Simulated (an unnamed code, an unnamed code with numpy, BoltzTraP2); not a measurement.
## BAs: |S| of electrons against n = N_ionised, fitted and tested on a withheld row

System: BAs, 1 B and 1 As in the cell, space group F-43m. Cell as run: a = 3.378, b = 3.378, c = 3.378 Å, angles 60.0, 60.0, 60.0°, 2 atoms. From the study “BAs: polar coupling, polarons and model mobilities”.

Method: DFT LDA, scalar-relativistic, plane waves, PAW (unnamed code). Settings shared by all rows: cutoff 420 eV. The relaxation-time mobilities include in-scattering, computed again from the inputs after a first pass without it. Two models stand side by side: the polaron model dresses the carrier and counts polar modes alone, while the relaxation-time model keeps the bare mass and adds acoustic and impurity scattering, so their mobilities need not agree. Hellwarth's formula also reads low where kT is well under the phonon energy, by about 3kT/2ħω. These are closed-form models on parabolic, isotropic bands, good for trends.

Parabolic valleys; elastic rates added, polar scattering with in-scattering (Rode's ladder).

Results; the value marked ? is withheld:

```
n = N_ionised (cm⁻³)  |S| of electrons (μV/K)
            1.000e15                     1075
            1.000e16                      893
            1.000e17                        ?
            1.000e18                      565
            1.000e19                      363
            1.000e20                      149
```

Q: Choose a law, fit it, and give the withheld |S| of electrons (n = N_ionised = 1.000e17 cm⁻³).

**Law.** For a non-degenerate semiconductor the Seebeck coefficient moves by (k/e) ln 10 = 198 μV/K for each decade of carriers, a straight line in log10 n. Only rows with |S| over 200 μV/K (a picked bound, near the onset of degeneracy) and past any maximum of |S| are used. In symbols, S = c0 + c1 log10 n, with |S| of electrons in μV/K.

**Fit.** Least squares on 4 rows: the means are 17 for log10 n and 724 for the value; the sums about the means are Sxx = 10 and Sxy = -1752. So c1 = Sxy/Sxx = -175.2 and c0 = 724 − c1 × 17 = 3702.4.

```
n = N_ionised (cm⁻³)  log10 n  computed     fit  computed − fit
            1.000e15       15      1075  1074.4             0.6
            1.000e16       16       893   899.2            -6.2
            1.000e18       18       565   548.8            16.2
            1.000e19       19       363   373.6           -10.6
```

The slope is -175 μV/K a decade, 88 % of the non-degenerate 198.

**Prediction.** At n = N_ionised = 1.000e17 cm⁻³, log10 n = 17, so the law predicts 724.0 μV/K. The computed value is 727 μV/K, 3.0 above the prediction (0.4 % of it). The row lies between fitted rows, so this is an interpolation. The miss is smaller than the rms residual of the fit, 10.2.

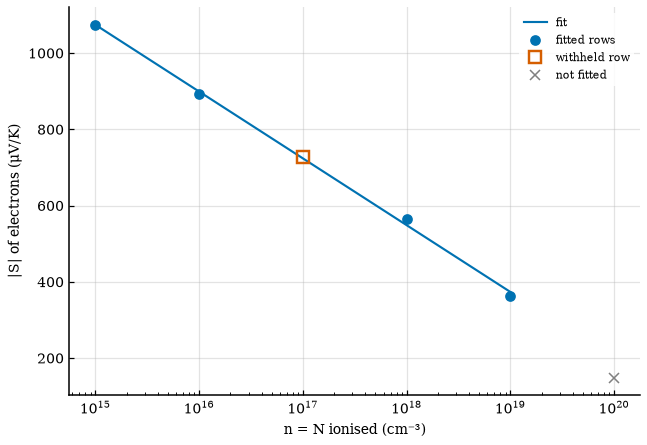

The rows, the fitted law and the withheld row.

Wall times in the study that this comes from, which may hold more runs than are used here (BAs, 2 atoms), all on 4 threads of Intel Xeon Platinum 8488C (Sapphire Rapids), shared host:

| program | run | level | k-mesh | cutoff | dense mesh | runs | wall time |
| --- | --- | --- | --- | --- | --- | --- | --- |
| unnamed code | SCF | LDA | 6×6×6 | 420 eV | – | 1 | 0.3 s |
| unnamed code | SCF | LDA | 10×10×10 | 420 eV | – | 2 | 0.45 to 0.55 s each |
| unnamed code | SCF, dense-mesh levels and bands, from a saved state | LDA | 10×10×10 | 420 eV | 24×24×24 | 1 | 2.2 s |
| unnamed code | SCF and states at listed k-points, from a saved state | LDA | 10×10×10 | 420 eV | – | 3 | 0.64 to 1.7 s each |
| BoltzTraP2 | BoltzTraP2 interpolation and integration | LDA | – | – | 24×24×24 | 1 | 8.7 s |
| unnamed code | SCF and states at listed k-points | LDA | 8×8×8 | 420 eV | – | 4 | 0.53 to 1.7 s each |
| unnamed code | SCF | LDA, spin-orbit | 8×8×8 | 420 eV | – | 1 | 1.2 s |
| unnamed code | relaxation of atoms and states at listed k-points | LDA | 8×8×8 | 420 eV | – | 2 | 2 to 2.2 s each |
| unnamed code | DFPT phonons | LDA | 10×10×10 | 420 eV | – | 1 | 10 s |

[Launcher and loader lines and one remark on files are left out of these logs.]

[Logs are printed without paths, hosts, clocks, repeated set-up lines and the standing remarks that a program may print on its own settings, such as how far it seeks lower states.]

[Hosts, paths, dates, database ids (printed as entryN), source tags and the programs' standing remarks are cut or masked in the printed files.]
